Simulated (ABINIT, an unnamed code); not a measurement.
# Excitons of BeTe (F-43m): kernels and approximations, part 2 of 3

Wanted: excitons and ε₂ of BeTe (F-43m), with cost.

ABINIT 10.8.3.22 (patched build) and the unnamed code; LDA and many-body steps on it, plane waves. Known limits of the many-body steps: not at the basis limit; exchange with frozen shells missing; no spin-orbit coupling; coarse k mesh; bindings not settled in the k mesh.

So far. Step 5 (Excitons): The lowest state lies at 4.521 eV, 0.329 eV under the direct gap. Step 6 (Triplet (no exchange term)): The lowest triplet lies at 4.486 eV; without spin-orbit coupling triplets are dark, so no spectrum is read.

The database entry behind the starting cell differs from later determinations by our own check (an axis about 1.5 % short against later determinations), so it need not match the best structure at ambient conditions.

**7. Beyond Tamm-Dancoff**

Level of this step: Bethe-Salpeter equation on LDA with a scissors shift, plane waves, norm-conserving pseudopotentials (ABINIT).

The input, run.abi:

```
acell 3*1.0 Angstrom
rprim 
  0.000000000000 2.770000000000 2.770000000000
  2.770000000000 0.000000000000 2.770000000000
  2.770000000000 2.770000000000 -0.000000000000
ntypat 2
znucl 4 52
natom 2
typat 1 2
xred 
  0.000000000000 0.000000000000 0.000000000000
  0.250000000000 0.250000000000 0.250000000000
pp_dirpath "pseudos"
pseudos "Be.upf, Te.upf"
ecut 38
ngkpt 4 4 4
nshiftk 1
shiftk 0 0 0
kptopt 1
chksymbreak 0
istwfk *1
occopt 1
irdwfk 1
optdriver 99
bs_calctype 1
mbpt_sciss 1.249 eV
bs_loband 8
nband 14
bs_exchange_term 1
bs_coulomb_term 11
bs_coupling 1
bs_algorithm 1
bs_freq_mesh 0 9 0.05 eV
zcut 0.15 eV
ecuteps 3.6
ecutwfn 19
inclvkb 2
irdscr 1
indata_prefix "in"
outdata_prefix "out"
tmpdata_prefix "tmp"
```

On the command line:

```console
> abinit run.abi > log
```

Numbers of over 12 decimals in the logs are rounded to 6 here.

The program printed:

```text
.Version 10.8.3.22 of ABINIT. v10.8.2 released Aug 2026.

 Symmetries : space group F-4 3 m (#216); Bravais cF (face-center cubic)
[... echo of the input left out ...]
== DATASET  1 ==================================================================
-   mpi_nproc: 1, omp_nthreads: -1 (-1 if OMP is not activated)

--- !DatasetInfo
iteration_state: {dtset: 1, }
dimensions: {natom: 2, nkpt: 8, mband: 14, nsppol: 1, nspinor: 1, nspden: 1, mpw: 1158, }
cutoff_energies: {ecut:  19.0, pawecutdg:  -1.0, }
electrons: {nelect:   2.00000000E+01, charge:   0.00000000E+00, occopt:   1.00000000E+00, tsmear:   1.00000000E-02, }

 Exciton: Calculation of dielectric properties by solving the Bethe-Salpeter equation
 in frequency domain and reciprocal space on a transitions basis set.
 Based on a program developed by L. Reining, V. Olevano, F. Sottile,
 S. Albrecht, and G. Onida. Incorporated in ABINIT by M. Giantomassi.

.Using double precision arithmetic ; gwpc =  8

[... cell and pseudopotentials left out ...]
--------------------------------------------------------------------------------

 ==== K-mesh for the wavefunctions ====
 Number of points in the irreducible wedge :     8
[... list of points left out ...]
 Together with 24 symmetry operations and time-reversal symmetry
 yields    64 points in the full Brillouin Zone.

 ==== Q-mesh for the screening function ====
 Number of points in the irreducible wedge :     8
[... list of points left out ...]
 Together with 24 symmetry operations and time-reversal symmetry
 yields    64 points in the full Brillouin Zone.

 vcoul_init : cutoff-mode = AUXILIARY_FUNCTION
 q-points for optical limit:   1
     1)      0.000010    0.000020    0.000030
 setmesh: FFT mesh size selected  =    24x   24x   24
[...]
q = (  0.000000  0.000000  0.961985) [r.l.u.]
 q = (  0.000000  0.833103  0.833103) [r.l.u.]
 q = (  0.833103  0.000000  0.833103) [r.l.u.]
 q = (  0.833103  0.833103  0.000000) [r.l.u.]
 Number of electrons calculated from density =   19.9389; Expected =   20.0000
 average of density, n =  0.069508
 r_s =    1.5088
 omega_plasma =   25.4316 [eV]

. Writing resonant excitonic Hamiltonian on file out_BSR; file size=   0.00 [Gb].
. Writing coupling excitonic Hamiltonian on file out_BSC; file size=   0.00 [Gb].
. Direct diagonalization of the full excitonic Hamiltonian, Matrix size= 1536
. Using LAPACK sequential version to solve FHv = ev with H positive definite.
 First excitonic eigenvalue:    4.52 [eV].
 Last  excitonic eigenvalue:   16.31 [eV].

 GW  direct gap       4.85  0.00 [eV]
 EXC direct gap       4.52  0.00 [eV]
 EXC binding energy   0.33  0.00 [eV]

 Excitonic eigenvalues up to the GW energy gap [eV]
769 (  4.52  0.00)
770 (  4.52  0.00)
771 (  4.52  0.00)
[...]
776 (  4.54  0.00)
777 (  4.57  0.00)

 Macroscopic dielectric function:
 omega [eV] <KS_RPA_nlf>  <GW_RPA_nlf>  <BSE>
   0.0000  10.2436   0.0000   8.3516   0.0000   8.7918  -0.0000
   0.0500  10.2446   0.0062   8.3521   0.0030   8.7925   0.0040
   0.1000  10.2477   0.0124   8.3536   0.0060   8.7945   0.0081
[...]
0.4000  10.3098   0.0503   8.3837   0.0243   8.8349   0.0327
   0.4500  10.3276   0.0568   8.3923   0.0274   8.8465   0.0369

 Writing KS-RPA macroscopic dielectric function without local fields to file: out_RPA_NLF_MDF
 Writing GW-RPA macroscopic dielectric function without local fields to file: out_GW_NLF_MDF
 Writing EXC Macroscopic dielectric function to file: out_EXC_MDF

== END DATASET(S) ==============================================================
================================================================================

 -outvars: echo values of variables after computation  --------
           etotal      0.0000000000E+00
            nband          14
             nkpt           8
          spgroup         216
 [... the other variables as echoed above ...]

 Calculation completed.
```

On 1 MPI rank of Arm Neoverse V1, shared host.

Numbers from this step:

| Property | Result |
| --- | --- |
| direct gap of the transition levels | 4.850 eV |
| transitions in the window | 768 |
| lowest state | 4.52 eV |
| binding of the lowest state below the direct gap | 0.3296 eV |
| Coulomb term of one mesh cell | 0.3169 eV |

The binding is 1.0 times the screened Coulomb term of one mesh cell (0.32 eV), so it is not shown settled.

The lowest state lies at 4.520 eV, 0.330 eV under the direct gap.

The ε₂ has structure finer than the step of the table below, so its rows give means over 1 eV, whole bins alone (the curve runs from 0 to 9 eV). Peaks (eV: height): BSE 4.9: 45.2, 6.0: 38.1; no electron-hole interaction 5.4: 31.9, 6.3: 56.7; Kohn-Sham, no shift 4.2: 31.9, 5.0: 56.7.

Mean over the three Cartesian directions of q; broadening 0.15 eV; transition window only. Limits: finite bands, cutoff and mesh; exchange with frozen shells missing; no spin-orbit coupling; coarse k mesh; exciton not shown settled in the k mesh. Table of ε₂ by photon energy; means over each step:

```csv
photon energy (eV),BSE,no electron-hole interaction,"Kohn-Sham, no shift"
1,0.0893,0.0648,0.141
2,0.232,0.158,0.413
3,0.615,0.354,2.14
4,4.83,1.17,19.6
5,27.6,13.8,30.0
6,20.5,31.4,8.63
7,5.21,13.1,2.20
8,1.66,3.01,1.30
```

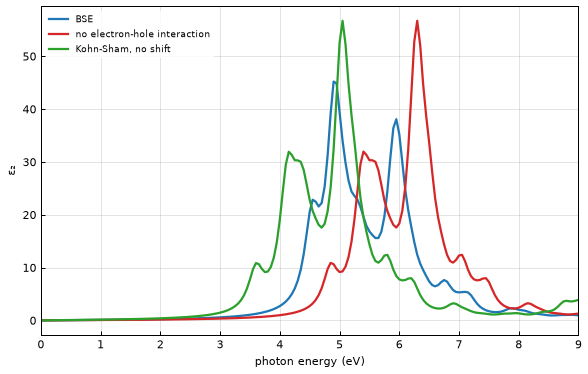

ε₂, plotted against photon energy.

**8. RPA with local fields (no direct term)**

Changes to run.abi since step 7:

```diff
@@ -29,6 +29,6 @@
 bs_exchange_term 1
-bs_coulomb_term 11
-bs_coupling 1
-bs_algorithm 1
-bs_freq_mesh 0 9 0.05 eV
+bs_coulomb_term 0
+bs_coupling 0
+bs_algorithm 2
+bs_freq_mesh 0 11 0.1 eV
 zcut 0.15 eV
@@ -38,2 +38,4 @@
 irdscr 1
+bs_haydock_niter 300
+bs_haydock_tol -0.02 0
 indata_prefix "in"
```

On the command line:

```console
> abinit run.abi > log
```

The program printed:

```text
.Version 10.8.3.22 of ABINIT. v10.8.2 released Aug 2026.

 Symmetries : space group F-4 3 m (#216); Bravais cF (face-center cubic)
[... echo of the input left out ...]
== DATASET  1 ==================================================================
-   mpi_nproc: 1, omp_nthreads: -1 (-1 if OMP is not activated)

--- !DatasetInfo
iteration_state: {dtset: 1, }
dimensions: {natom: 2, nkpt: 8, mband: 14, nsppol: 1, nspinor: 1, nspden: 1, mpw: 1158, }
cutoff_energies: {ecut:  19.0, pawecutdg:  -1.0, }
[...]
0.1000  10.2477   0.0124   8.3536   0.0060   7.9197   0.0052
   0.2000  10.2601   0.0248   8.3596   0.0120   7.9249   0.0104
[...]
0.8000  10.5149   0.1056   8.4819   0.0499   8.0304   0.0430
   0.9000  10.5900   0.1209   8.5173   0.0567   8.0610   0.0489

== END DATASET(S) ==============================================================
================================================================================

 -outvars: echo values of variables after computation  --------
           etotal      0.0000000000E+00
            nband          14
             nkpt           8
          spgroup         216
 [... the other variables as echoed above ...]

 Calculation completed.
```

Hardware: 1 MPI rank.

This step gave:

- direct gap of the transition levels: 4.850 eV
- transitions in the window: 768

**9. Dielectric constant by perturbation theory**

This step: unnamed code; DFT, LDA, linear response to an electric field, plane waves, PAW.

ε∞ sets how strongly the crystal screens. Perturbation theory gives it with local fields and without a sum over empty bands.

The input, input.yaml:

```yaml
crystal:
  lattice:
    - [0.0, 2.77, 2.77]
    - [2.77, 0.0, 2.77]
    - [2.77, 2.77, 0.0]
  atoms:
    - { symbol: Be, position: [0.0, 0.0, 0.0] }
    - { symbol: Te, position: [0.25, 0.25, 0.25] }
kpoints:
  mp_grid: { grid: [6, 6, 6] }
hamiltonian:
  xc: lda
scf:
  occupations: { method: fixed }
dielectric: {}
```

On the command line:

```console
> dft run input.yaml --threads 1 --pin off --max-ram 1382MiB --backend cpu --events-out ev --progress --plain --runs-dir out
```

The program printed:

```text
Engine: dft, aarch64-unknown-linux-gnu
Pseudopotentials: kind: paw
Pseudopotential: Be, paw, valence charge 2, recommended cutoff 420 eV (normal), Be.paw
Pseudopotential: Te, paw, valence charge 16, recommended cutoff 420 eV (normal), Te.paw
Functional definition: SPW92
  exchange = slater_x
  correlation = pw_c
Crystal: 2 atoms, lattice volume = 42.508 Å³
[...]
site 0:
         1.23381    0.00000   -0.00000
        -0.00000    1.23381    0.00000
         0.00000   -0.00000    1.23381
    site 1:
        -1.23381   -0.00000    0.00000
         0.00000   -1.23381   -0.00000
        -0.00000    0.00000   -1.23381
  Z* charge neutrality: 1.011e-3 e pre-enforcement
  solved inside a basis spanned on kpoints, on 6×6×6 k-points, its susceptibility summed on 10×10×10: ε∞ is read to err by 2.2e-2, Z* by 1.7e-2 e (field_mesh: kpoints solves on kpoints); Z* is corrected for what the basis lacks
[key lines of the parts left out:]
SCF converged after 7 iterations
Free energy (F): -6916.144463 eV
Fermi energy:    7.825489 eV
```

Wall time 21 s (1 thread); peak memory 0.38 GiB.

The field response gives a mean ε∞ of 7.51, which the model screening below takes as its input.

**10. Model screening**

This step: ABINIT 10.8.3.22 (patched build); Bethe-Salpeter equation on LDA with a scissors shift, plane waves, norm-conserving pseudopotentials.

Changes to run.abi since step 8:

```diff
@@ -29,3 +29,3 @@
 bs_exchange_term 1
-bs_coulomb_term 0
+bs_coulomb_term 21
 bs_coupling 0
@@ -37,3 +37,4 @@
 inclvkb 2
-irdscr 1
+mdf_epsinf 7.51
+irdden 1
 bs_haydock_niter 300
```

On the command line:

```console
> abinit run.abi > log
```

The program printed:

```text
.Version 10.8.3.22 of ABINIT. v10.8.2 released Aug 2026.

 Symmetries : space group F-4 3 m (#216); Bravais cF (face-center cubic)
[... echo of the input left out ...]
== DATASET  1 ==================================================================
-   mpi_nproc: 1, omp_nthreads: -1 (-1 if OMP is not activated)

--- !DatasetInfo
iteration_state: {dtset: 1, }
dimensions: {natom: 2, nkpt: 8, mband: 14, nsppol: 1, nspinor: 1, nspden: 1, mpw: 1158, }
cutoff_energies: {ecut:  19.0, pawecutdg:  -1.0, }
[...]
0.1000  10.2477   0.0124   8.3536   0.0060   9.0718   0.0081
   0.2000  10.2601   0.0248   8.3596   0.0120   9.0800   0.0163
[...]
0.8000  10.5149   0.1056   8.4819   0.0499   9.2461   0.0682
   0.9000  10.5900   0.1209   8.5173   0.0567   9.2945   0.0777

== END DATASET(S) ==============================================================
================================================================================

 -outvars: echo values of variables after computation  --------
           etotal      0.0000000000E+00
            nband          14
             nkpt           8
          spgroup         216
 [... the other variables as echoed above ...]

 Calculation completed.
```

Numbers from this step:

```yaml
direct_gap_of_the_transition_levels: 4.850 eV
transitions_in_the_window: 768
coulomb_term_of_one_mesh_cell: 0.3899 eV
```

**11. Empty states on the mesh, 6×6×6 mesh, 24 bands**

This step: DFT, LDA, plane waves, norm-conserving pseudopotentials.

The input, run.abi:

```
acell 3*1.0 Angstrom
rprim 
  0.000000000000 2.770000000000 2.770000000000
  2.770000000000 0.000000000000 2.770000000000
  2.770000000000 2.770000000000 -0.000000000000
ntypat 2
znucl 4 52
natom 2
typat 1 2
xred 
  0.000000000000 0.000000000000 0.000000000000
  0.250000000000 0.250000000000 0.250000000000
pp_dirpath "pseudos"
pseudos "Be.upf, Te.upf"
ecut 38
ngkpt 6 6 6
nshiftk 1
shiftk 0.11 0.21 0.31
kptopt 3
chksymbreak 0
iscf -2
irdden 1
istwfk *1
nband 24
nbdbuf 4
tolwfr 1e-09
nstep 60
prtvol 0
indata_prefix "in"
outdata_prefix "out"
tmpdata_prefix "tmp"
```

On the command line:

```console
> abinit run.abi > log
```

The program printed:

```text
.Version 10.8.3.22 of ABINIT. v10.8.2 released Aug 2026.

 Symmetries : space group F-4 3 m (#216); Bravais cF (face-center cubic)
[... echo of the input left out ...]
== DATASET  1 ==================================================================
-   mpi_nproc: 1, omp_nthreads: -1 (-1 if OMP is not activated)

--- !DatasetInfo
iteration_state: {dtset: 1, }
dimensions: {natom: 2, nkpt: 216, mband: 24, nsppol: 1, nspinor: 1, nspden: 1, mpw: 3242, }
cutoff_energies: {ecut:  38.0, pawecutdg:  -1.0, }
[...]
-3.46239   -1.16841   -1.16840   -1.16840   -1.16781   -1.16781   -0.30056    0.15753
   0.16132    0.16344    0.29587    0.29962    0.30073    0.32031    0.47725    0.53743
   0.55242    0.58748    0.59008    0.60597    0.72998    1.05437    1.05681    1.06219
 prteigrs : prtvol=0 or 1, do not print more k-points.

== END DATASET(S) ==============================================================
================================================================================

 -outvars: echo values of variables after computation  --------
            nband          24
             nkpt         216
          spgroup         216
 [... the other variables as echoed above ...]

 Calculation completed.
```

This step gave:

| Property | Result |
| --- | --- |
| gap | 1.847 eV |
| k of the valence top | 0.0183, 0.035, 0.0517 |
| k of the conduction bottom | 0.0183, -0.465, -0.4483 |
| least direct gap | 3.604 eV |
| k points computed | 216 |
| lowest point of the top converged band, above the valence top | 12.04 eV |

On this mesh the gap is 1.847 eV.

**12. Denser, shifted k mesh (6×6×6)**

This step: Bethe-Salpeter equation on LDA with a scissors shift, plane waves, norm-conserving pseudopotentials.

Changes to run.abi since step 11:

```diff
@@ -20,10 +20,23 @@
 chksymbreak 0
-iscf -2
+istwfk *1
+occopt 1
+irdwfk 1
+optdriver 99
+bs_calctype 1
+mbpt_sciss 1.249 eV
+bs_loband 8
+nband 14
+bs_exchange_term 1
+bs_coulomb_term 21
+bs_coupling 0
+bs_algorithm 2
+bs_freq_mesh 0 11 0.1 eV
+zcut 0.15 eV
+ecuteps 3
+ecutwfn 19
+inclvkb 2
+mdf_epsinf 7.51
 irdden 1
-istwfk *1
-nband 24
-nbdbuf 4
-tolwfr 1e-09
-nstep 60
-prtvol 0
+bs_haydock_niter 300
+bs_haydock_tol -0.02 0
 indata_prefix "in"
```

On the command line:

```console
> abinit run.abi > log
```

The program printed:

```text
.Version 10.8.3.22 of ABINIT. v10.8.2 released Aug 2026.

 Symmetries : space group F-4 3 m (#216); Bravais cF (face-center cubic)
[... echo of the input left out ...]
== DATASET  1 ==================================================================
-   mpi_nproc: 1, omp_nthreads: -1 (-1 if OMP is not activated)

--- !DatasetInfo
iteration_state: {dtset: 1, }
dimensions: {natom: 2, nkpt: 216, mband: 14, nsppol: 1, nspinor: 1, nspden: 1, mpw: 1149, }
cutoff_energies: {ecut:  19.0, pawecutdg:  -1.0, }
[...]
0.1000   8.0164   0.0081   6.6675   0.0041   7.2603   0.0056
   0.2000   8.0245   0.0162   6.6716   0.0082   7.2658   0.0111
[...]
0.8000   8.1900   0.0683   6.7546   0.0338   7.3790   0.0463
   0.9000   8.2385   0.0780   6.7787   0.0384   7.4119   0.0527

== END DATASET(S) ==============================================================
================================================================================

 -outvars: echo values of variables after computation  --------
           etotal      0.0000000000E+00
            nband          14
             nkpt         216
          spgroup         216
 [... the other variables as echoed above ...]

 Calculation completed.
```

Numbers from this step:

| Property | Result |
| --- | --- |
| direct gap of the transition levels | 4.853 eV |
| transitions in the window | 2592 |
| Coulomb term of one mesh cell | 0.2599 eV |

The ε₂ has structure finer than the step of the table below, so its rows give means over 1 eV, whole bins alone (the curve runs from 0 to 10.9 eV). Peaks (eV: height): BSE 5.9: 27.6; no electron-hole interaction 6.3: 30.9; Kohn-Sham, no shift 5.1: 31.3.

Mean over the three Cartesian directions of q; broadening 0.15 eV; transition window only. Limits: finite bands, cutoff and mesh; exchange with frozen shells missing; no spin-orbit coupling; exciton not shown settled in the k mesh. ε₂ against photon energy; means over each step:

```csv
photon energy (eV),BSE,no electron-hole interaction,"Kohn-Sham, no shift"
1,0.0601,0.0436,0.0899
2,0.150,0.104,0.248
3,0.355,0.221,0.900
4,1.48,0.603,9.24
5,16.9,5.84,22.5
6,20.1,22.0,9.79
7,7.25,12.0,7.45
8,5.46,7.99,4.31
9,3.34,4.97,1.84
10,1.55,2.37,0.892
```

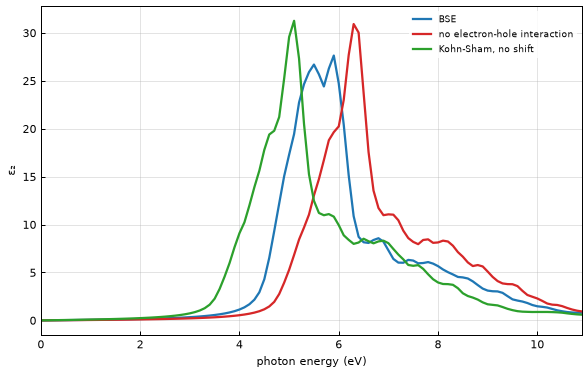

ε₂, plotted against photon energy.

**13. Empty states on the mesh, 6×6×6 mesh, 24 bands**

This step: DFT, LDA, plane waves, norm-conserving pseudopotentials.

Changes to run.abi since step 12:

```diff
@@ -20,23 +20,10 @@
 chksymbreak 0
+iscf -2
+irdden 1
 istwfk *1
-occopt 1
-irdwfk 1
-optdriver 99
-bs_calctype 1
-mbpt_sciss 1.249 eV
-bs_loband 8
-nband 14
-bs_exchange_term 1
-bs_coulomb_term 21
-bs_coupling 0
-bs_algorithm 2
-bs_freq_mesh 0 11 0.1 eV
-zcut 0.15 eV
-ecuteps 3
-ecutwfn 19
-inclvkb 2
-mdf_epsinf 7.51
-irdden 1
-bs_haydock_niter 300
-bs_haydock_tol -0.02 0
+nband 24
+nbdbuf 4
+tolwfr 1e-09
+nstep 60
+prtvol 0
 indata_prefix "in"
```

On the command line:

```console
> abinit run.abi > log
```

The program printed:

```text
.Version 10.8.3.22 of ABINIT. v10.8.2 released Aug 2026.

 Symmetries : space group F-4 3 m (#216); Bravais cF (face-center cubic)
[... echo of the input left out ...]
== DATASET  1 ==================================================================
-   mpi_nproc: 1, omp_nthreads: -1 (-1 if OMP is not activated)

--- !DatasetInfo
iteration_state: {dtset: 1, }
dimensions: {natom: 2, nkpt: 216, mband: 24, nsppol: 1, nspinor: 1, nspden: 1, mpw: 3242, }
cutoff_energies: {ecut:  38.0, pawecutdg:  -1.0, }
[...]
-3.46239   -1.16841   -1.16840   -1.16840   -1.16781   -1.16781   -0.30056    0.15753
   0.16132    0.16344    0.29587    0.29962    0.30073    0.32031    0.47725    0.53743
   0.55242    0.58748    0.59008    0.60597    0.72998    1.05437    1.05681    1.06219
 prteigrs : prtvol=0 or 1, do not print more k-points.

== END DATASET(S) ==============================================================
================================================================================

 -outvars: echo values of variables after computation  --------
            nband          24
             nkpt         216
          spgroup         216
 [... the other variables as echoed above ...]

 Calculation completed.
```

Numbers from this step:

```yaml
gap: 1.847 eV
k_of_the_valence_top: 0.0183, 0.035, 0.0517
k_of_the_conduction_bottom: 0.0183, -0.465, -0.4483
least_direct_gap: 3.604 eV
k_points_computed: 216
lowest_point_of_the_top_converged_band_above_the_valence_top: 12.04 eV
```

On this mesh the gap is 1.847 eV.

[end of part 2 of 3]

[Paths, hosts, dates, memory and timing lines, banners, echoed tables and standing remarks are left out of the program output.]

[Logs are printed without paths, hosts, clocks, repeated set-up lines and the standing remarks that a program may print on its own settings, such as how far it seeks lower states.]

[Runs of the session that timed out or met a known fault of the program may be left out.]

[Hosts, paths, dates, database ids (printed as entryN), source tags and the programs' standing remarks are cut or masked in the printed files.]

[G0W0 gaps are taken among the corrected bands and points alone; a level outside them can change the order at an edge.]

[Where the unnamed code stands beside ABINIT at settings called matched, ABINIT's density can come from a denser mesh and the files from another edition; pairs whose starting gaps differed by over 0.03 eV were left out, so agreement reads better than it is.]
